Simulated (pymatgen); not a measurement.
# Replacing V by As in V₃Ga₂N: what the powder lines tell

V₃Ga₂N in the cubic space group P4₁32, with a = 6.611 Å (computed by DFT). Kinematic patterns for neutrons of 1.494 Å, with 50 % of the V atoms replaced at random by As. Each pattern is scaled to its strongest line.

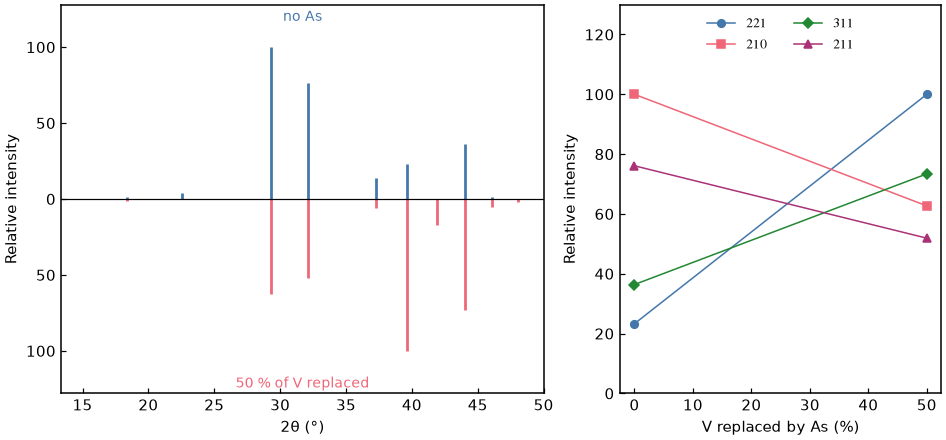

(221) at 39.63° changes most, from 23 % of the strongest line to 100 %. For neutrons V has a scattering length of −0.4 fm and As one of 6.6 fm, so the site's average goes to 3.1 fm. The cell was kept fixed, so the lines stay where they are; in a real solid solution the lattice constants would change too and shift them. Whether V₃Ga₂N takes this structure at room conditions isn't tested here.

What the underlying runs cost (pymatgen, neutron powder pattern, V3Ga2N): 2 runs, 1.5 s each, on 1 thread of Arm Neoverse V1, shared host.
